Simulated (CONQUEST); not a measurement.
# Run report: TeAs, geometry relaxation (part 1 of 3)

The run: geometry relaxation of TeAs (4 atoms in the cell). Method and program: Kohn-Sham DFT of a periodic cell, PBE, PseudoDojo NC PBE, spin-polarised (CONQUEST 1.3).

The structure derives from a Materials Project entry. It belongs to a series of runs on one base structure; here: atoms moved at random by about 0.1 A.

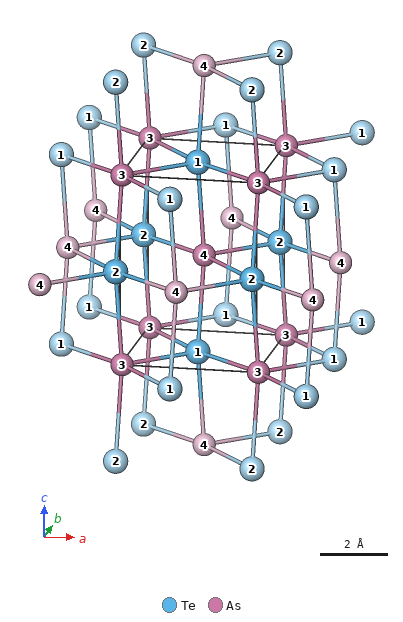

*The starting structure (ball-and-stick view of the cell of the calculation, seen slightly off an axis; neighbours outside the cell are drawn fainter; atoms are numbered from 1 in the order of the input).*

## Input
```
IO.Title TeAs
IO.Coordinates coords.dat
IO.FractionalAtomicCoords T
IO.Iprint 2
IO.Iprint_init 1
General.NumberOfSpecies 3
General.PseudopotentialType hamann
AtomMove.TypeOfRun sqnm
AtomMove.FullStress T
Grid.GridCutoff 80
DM.SolutionMethod diagon
Diag.MPMesh T
Diag.GammaCentred T
Diag.MPMeshX 4
Diag.MPMeshY 4
Diag.MPMeshZ 3
Diag.kT 0.00099223
minE.SCTolerance 1e-7
SC.MaxIters 100
IO.AtomChargeOutput T
Spin.SpinPolarised T
Spin.FixSpin F
SC.LinearMixingFactor 0.3
SC.MaxPulay 8
AtomMove.NumSteps 30
AtomMove.WriteExtXYZ T
AtomMove.OutputFreq 1
AtomMove.WriteXSF F
IO.Iprint_SC 1
IO.Iprint_DM 1
AtomMove.MaxForceTol 1e-3
%block ChemicalSpeciesLabel
1 127.600 Te_1
2 127.600 Te_2
3 74.920 As
%endblock
%block Te_1
Atom.SpinNeUp 8.2500
Atom.SpinNeDn 7.7500
%endblock
%block Te_2
Atom.SpinNeUp 7.7500
Atom.SpinNeDn 8.2500
%endblock
%block As
Atom.SpinNeUp 7.5000
Atom.SpinNeDn 7.5000
%endblock
```

Machine: 1 thread of Intel Xeon @ 2.50GHz (Skylake/Cascade Lake), 192 GiB of memory available, shared host.

Launched with:
```bash
OMP_NUM_THREADS=1 Conquest
```

## Log
```
Simulation cell dimensions:     7.9310 a0 x     7.9310 a0 x    11.2162 a0

      Atomic coordinates (a0)
         Atom         X         Y         Z  Species
            1    3.7611    3.7112   11.1738        1
            2    7.7266    7.6767    5.5657        2
            3    0.1185    7.9119    0.0207        3
            4    4.0840    3.9464    5.6287        3

         Monkhorst-Pack mesh:   4 x   4 x   3 gamma-centred
        This calculation includes non-local pseudopotentials,
         with a maximum core radius of      6.96235608

    Job title: TeAs
    Job to be run: SQNM atomic relaxation

    Ground state search:
      Support functions represented with PAO basis
      1:1 PAO to SF mapping
      Spin-polarised electrons; population difference free
      Solving for the K matrix using diagonalisation
      Using Fermi-Dirac smearing

    Integration grid size:     32 x   32 x   48

    Integration grid spacing:  0.248 a0 x 0.248 a0 x 0.234 a0

    Number of species:  3
    --------------------------------------------------------
    |   #  mass (au)  Charge (e)  SF Rad (a0)  NSF  Label  |
    --------------------------------------------------------
    |   1    127.600      16.000        7.435   14  Te_1   |
    |   2    127.600      16.000        7.435   14  Te_2   |
    |   3     74.920      15.000        7.435   14  As     |
    --------------------------------------------------------
          SCF tolerance:                 0.00000010
          SCF iterations:               100

    The functional used will be GGA PBE96

    Minimum blocs/proc is      768. Maximum blocs/proc is      768
    set_atom_dens: In set_atomic_density, electrons (spin=1):      31.000000000000
    set_atom_dens: In set_atomic_density, electrons (spin=2):      31.000000000000

    Screened ion int: energy:    -319.844904512786 Ha

    sqnm: starting SQNM atomic relaxation
    sqnm: Tolerance:   0.0010 Ha/a0 Maximum steps:   30
          Harris-Foulkes Energy            :      -421.778524179865371 Ha
          Free Energy (E-TS)               :      -421.778745811585452 Ha
          Harris-Foulkes Energy            :      -421.774762670644009 Ha
          Free Energy (E-TS)               :      -421.774984225152821 Ha
          Harris-Foulkes Energy            :      -421.773825166379595 Ha
          Free Energy (E-TS)               :      -421.774046288846307 Ha
          Harris-Foulkes Energy            :      -421.773740977304271 Ha
          Free Energy (E-TS)               :      -421.773961603309033 Ha
          Harris-Foulkes Energy            :      -421.773721651328628 Ha
          Free Energy (E-TS)               :      -421.773941680315545 Ha
          Harris-Foulkes Energy            :      -421.773721090052732 Ha
          Free Energy (E-TS)               :      -421.773941564984796 Ha
          Harris-Foulkes Energy            :      -421.773721431875629 Ha
          Free Energy (E-TS)               :      -421.773941910398094 Ha
          Harris-Foulkes Energy            :      -421.773721307449307 Ha
          Free Energy (E-TS)               :      -421.773941713048089 Ha
          Harris-Foulkes Energy            :      -421.773721333538901 Ha
          Free Energy (E-TS)               :      -421.773941759553395 Ha
      PulayMixSC: Reached SCF tolerance of  0.73268E-07 after      9 iterations
      | Number of electrons (u/d)=        31.000029       31.000029
      | GS Energy as E-(1/2)TS   =      -421.773831546546148 Ha
      | Free Energy as E-TS      =      -421.773941759553395 Ha
      |* Harris-Foulkes energy   =      -421.773721333538901 Ha
      |* DFT total energy        =      -421.773721333527703 Ha

      force: Forces on atoms (Ha/a0)
      force:  Atom   X              Y              Z
      force:     1   0.0173728706   0.0129124401   0.0020770339
      force:     2   0.0173728706   0.0129124401   0.0020770339
      force:     3  -0.0166838820  -0.0146227178  -0.0017548212
      force:     4  -0.0166838820  -0.0146227178  -0.0017548212

      force: Maximum force :        0.01737287(Ha/a0) on atom         1 in x direction
      force: Force Residual:        0.02200133 Ha/a0
      force: Total stress:         -4.56055606    -1.80235070     0.27928683 GPa
                            -1.80235070    -4.51005192     0.17342438
                             0.27928683     0.17342438    -4.18912323
      force: Average pressure:      4.41991040 GPa

      get_E_and_F: Change in energy during last step of electronic optimisation: -0.26090E-07

    GeomOpt - Iter:    0 MaxF:   0.01737287 Ha/a0 E:    -421.77372133 Ha dE:     0.00000000 Ha

      back_lm: Initial energy is      -421.773721 Ha
          Harris-Foulkes Energy            :      -421.775611737128145 Ha
          Free Energy (E-TS)               :      -421.775788386666477 Ha
          Harris-Foulkes Energy            :      -421.775594307378640 Ha
          Free Energy (E-TS)               :      -421.775772027370863 Ha
          Harris-Foulkes Energy            :      -421.775586410875803 Ha
          Free Energy (E-TS)               :      -421.775765934951380 Ha
          Harris-Foulkes Energy            :      -421.775585638022449 Ha
          Free Energy (E-TS)               :      -421.775765802566070 Ha
          Harris-Foulkes Energy            :      -421.775585583219936 Ha
          Free Energy (E-TS)               :      -421.775765788755564 Ha
          Harris-Foulkes Energy            :      -421.775585512789746 Ha
          Free Energy (E-TS)               :      -421.775765673676858 Ha
      PulayMixSC: Reached SCF tolerance of  0.27517E-07 after      6 iterations
      | Number of electrons (u/d)=        31.000029       31.000029
      | GS Energy as E-(1/2)TS   =      -421.775675593233302 Ha
      | Free Energy as E-TS      =      -421.775765673676858 Ha
      |* Harris-Foulkes energy   =      -421.775585512789746 Ha
      |* DFT total energy        =      -421.775585512776445 Ha
      get_E_and_F: Change in energy during last step of electronic optimisation:  0.70430E-07

      force: Forces on atoms (Ha/a0)
      force:  Atom   X              Y              Z
      force:     1   0.0158177917   0.0114854698   0.0018034342
      force:     2   0.0158177917   0.0114854698   0.0018034342
      force:     3  -0.0121824817  -0.0149110506  -0.0016433232
      force:     4  -0.0121824817  -0.0149110506  -0.0016433232

      force: Maximum force :        0.01581779(Ha/a0) on atom         1 in x direction
      force: Force Residual:        0.01947850 Ha/a0
      force: Total stress:         -4.37209974    -1.45140647     0.29370122 GPa
                            -1.45140647    -4.19392474     0.17537380
                             0.29370122     0.17537380    -3.86527252
      force: Average pressure:      4.14376567 GPa

      back_lm: Exit after    1 iterations with energy      -421.775586 Ha

      Simulation cell dimensions:     7.9310 a0 x     7.9310 a0 x    11.2162 a0

      Atomic coordinates (a0)
         Atom         X         Y         Z  Species
            1    3.7784    3.7241   11.1759        1
            2    7.7439    7.6896    5.5678        2
            3    0.1019    7.8973    0.0189        3
            4    4.0674    3.9317    5.6270        3
    sqnm: search direction has magnitude          0.01466470

    GeomOpt - Iter:    1 MaxF:   0.01581779 Ha/a0 E:    -421.77558551 Ha dE:    -0.00186418 Ha

    Force Residual:              0.01947850 Ha/a0
    Maximum force:               0.01581779 Ha/a0
    Force tolerance:             0.00100000 Ha/a0
    Energy change:              -0.00186418 Ha
      single_step: initial energy is      -421.775586 Ha
          Harris-Foulkes Energy            :      -421.776701133716927 Ha
          Free Energy (E-TS)               :      -421.776869240543135 Ha
          Harris-Foulkes Energy            :      -421.776695365551291 Ha
          Free Energy (E-TS)               :      -421.776863560121058 Ha
          Harris-Foulkes Energy            :      -421.776693309019436 Ha
          Free Energy (E-TS)               :      -421.776861645092367 Ha
          Harris-Foulkes Energy            :      -421.776693316816704 Ha
          Free Energy (E-TS)               :      -421.776861727810228 Ha
          Harris-Foulkes Energy            :      -421.776693269908606 Ha
          Free Energy (E-TS)               :      -421.776861687820485 Ha
          Harris-Foulkes Energy            :      -421.776693188013894 Ha
          Free Energy (E-TS)               :      -421.776861601242558 Ha
      PulayMixSC: Reached SCF tolerance of  0.16241E-07 after      6 iterations
      | Number of electrons (u/d)=        31.000027       31.000027
      | GS Energy as E-(1/2)TS   =      -421.776777394628255 Ha
      | Free Energy as E-TS      =      -421.776861601242558 Ha
      |* Harris-Foulkes energy   =      -421.776693188013894 Ha
      |* DFT total energy        =      -421.776693188010370 Ha
      get_E_and_F: Change in energy during last step of electronic optimisation:  0.81895E-07

      force: Forces on atoms (Ha/a0)
      force:  Atom   X              Y              Z
      force:     1   0.0145097089   0.0100317879   0.0017262323
      force:     2   0.0145097089   0.0100317879   0.0017262323
      force:     3  -0.0098776433  -0.0150254675  -0.0016564697
      force:     4  -0.0098776433  -0.0150254674  -0.0016564697

      force: Maximum force :        0.01502547(Ha/a0) on atom         3 in y direction
      force: Force Residual:        0.01789168 Ha/a0
      force: Total stress:         -4.17944342    -1.20319310     0.29948846 GPa
                            -1.20319310    -3.91860522     0.16889362
                             0.29948846     0.16889362    -3.87065670
      force: Average pressure:      3.98956845 GPa

      Simulation cell dimensions:     7.9310 a0 x     7.9310 a0 x    11.2162 a0

      Atomic coordinates (a0)
         Atom         X         Y         Z  Species
            1    3.7904    3.7327   11.1772        1
            2    7.7559    7.6983    5.5692        2
            3    0.0934    7.8856    0.0176        3
            4    4.0589    3.9201    5.6257        3
    sqnm: search direction has magnitude          0.11922831

    GeomOpt - Iter:    2 MaxF:   0.01502547 Ha/a0 E:    -421.77669319 Ha dE:    -0.00110768 Ha

    Force Residual:              0.01789168 Ha/a0
    Maximum force:               0.01502547 Ha/a0
    Force tolerance:             0.00100000 Ha/a0
    Energy change:              -0.00110768 Ha
      single_step: initial energy is      -421.776693 Ha
          Harris-Foulkes Energy            :      -421.781847608108706 Ha
          Free Energy (E-TS)               :      -421.782029184242845 Ha
          Harris-Foulkes Energy            :      -421.781525548177910 Ha
          Free Energy (E-TS)               :      -421.781708108532371 Ha
          Harris-Foulkes Energy            :      -421.781435917022236 Ha
          Free Energy (E-TS)               :      -421.781619076190793 Ha
          Harris-Foulkes Energy            :      -421.781434233157029 Ha
          Free Energy (E-TS)               :      -421.781617346292649 Ha
          Harris-Foulkes Energy            :      -421.781434188738046 Ha
          Free Energy (E-TS)               :      -421.781617289979238 Ha
          Harris-Foulkes Energy            :      -421.781434057362162 Ha
          Free Energy (E-TS)               :      -421.781617160560302 Ha
          Harris-Foulkes Energy            :      -421.781434149922461 Ha
          Free Energy (E-TS)               :      -421.781617252237311 Ha
      PulayMixSC: Reached SCF tolerance of  0.58137E-07 after      7 iterations
      | Number of electrons (u/d)=        31.000017       31.000017
      | GS Energy as E-(1/2)TS   =      -421.781525701079886 Ha
      | Free Energy as E-TS      =      -421.781617252237311 Ha
      |* Harris-Foulkes energy   =      -421.781434149922461 Ha
      |* DFT total energy        =      -421.781434149884092 Ha
      get_E_and_F: Change in energy during last step of electronic optimisation: -0.92560E-07

      force: Forces on atoms (Ha/a0)
      force:  Atom   X              Y              Z
      force:     1   0.0069591673  -0.0002192217   0.0011948662
      force:     2   0.0069591674  -0.0002192217   0.0011948662
      force:     3  -0.0009765462   0.0042518386  -0.0014672238
      force:     4  -0.0009765462   0.0042518386  -0.0014672238

      force: Maximum force :        0.00695917(Ha/a0) on atom         2 in x direction
      force: Force Residual:        0.00596198 Ha/a0
      force: Total stress:         -2.96537998    -0.17000725     0.10406341 GPa
                            -0.17000725    -2.92455762     0.03237752
                             0.10406341     0.03237752    -4.20513033
      force: Average pressure:      3.36502264 GPa

      Simulation cell dimensions:     7.9310 a0 x     7.9310 a0 x    11.2162 a0

      Atomic coordinates (a0)
         Atom         X         Y         Z  Species
            1    3.8884    3.8008   11.1877        1
            2    7.8539    7.7663    5.5796        2
            3    0.0482    7.7763    0.0069        3
            4    4.0138    3.8108    5.6149        3
    sqnm: search direction has magnitude          0.01333476

    GeomOpt - Iter:    3 MaxF:   0.00695917 Ha/a0 E:    -421.78143415 Ha dE:    -0.00474096 Ha

    Force Residual:              0.00596198 Ha/a0
    Maximum force:               0.00695917 Ha/a0
    Force tolerance:             0.00100000 Ha/a0
    Energy change:              -0.00474096 Ha
      single_step: initial energy is      -421.781434 Ha
          Harris-Foulkes Energy            :      -421.781655638020879 Ha
          Free Energy (E-TS)               :      -421.781840100326804 Ha
          Harris-Foulkes Energy            :      -421.781651984999996 Ha
          Free Energy (E-TS)               :      -421.781836504080502 Ha
          Harris-Foulkes Energy            :      -421.781650849070559 Ha
          Free Energy (E-TS)               :      -421.781835417645027 Ha
          Harris-Foulkes Energy            :      -421.781650739676820 Ha
          Free Energy (E-TS)               :      -421.781835301859246 Ha
          Harris-Foulkes Energy            :      -421.781650784282419 Ha
          Free Energy (E-TS)               :      -421.781835346013622 Ha
      PulayMixSC: Reached SCF tolerance of  0.56943E-07 after      5 iterations
      | Number of electrons (u/d)=        31.000021       31.000021
      | GS Energy as E-(1/2)TS   =      -421.781743065148021 Ha
      | Free Energy as E-TS      =      -421.781835346013622 Ha
      |* Harris-Foulkes energy   =      -421.781650784282419 Ha
      |* DFT total energy        =      -421.781650784242686 Ha
      get_E_and_F: Change in energy during last step of electronic optimisation: -0.44606E-07

      force: Forces on atoms (Ha/a0)
      force:  Atom   X              Y              Z
      force:     1   0.0057474324  -0.0002778578   0.0009916389
      force:     2   0.0057474324  -0.0002778578   0.0009916389
      force:     3  -0.0006315480   0.0045826714  -0.0013939917
      force:     4  -0.0006315480   0.0045826714  -0.0013939917

      force: Maximum force :        0.00574743(Ha/a0) on atom         1 in x direction
      force: Force Residual:        0.00535894 Ha/a0
      force: Total stress:         -2.81304939    -0.13405743     0.05329718 GPa
                            -0.13405743    -2.85223208     0.01578212
                             0.05329718     0.01578212    -4.23148425
      force: Average pressure:      3.29892191 GPa

      Simulation cell dimensions:     7.9310 a0 x     7.9310 a0 x    11.2162 a0

      Atomic coordinates (a0)
         Atom         X         Y         Z  Species
            1    3.9039    3.8058   11.1900        1
            2    7.8694    7.7713    5.5819        2
            3    0.0394    7.7760    0.0044        3
            4    4.0049    3.8105    5.6125        3
    sqnm: search direction has magnitude          0.01968087

    GeomOpt - Iter:    4 MaxF:   0.00574743 Ha/a0 E:    -421.78165078 Ha dE:    -0.00021663 Ha
```

The PBE relaxation behind this took 7.4 min (wall time) on one thread of Intel Xeon Platinum 8259CL (Skylake/Cascade Lake). The machine was shared, so the time is rough.
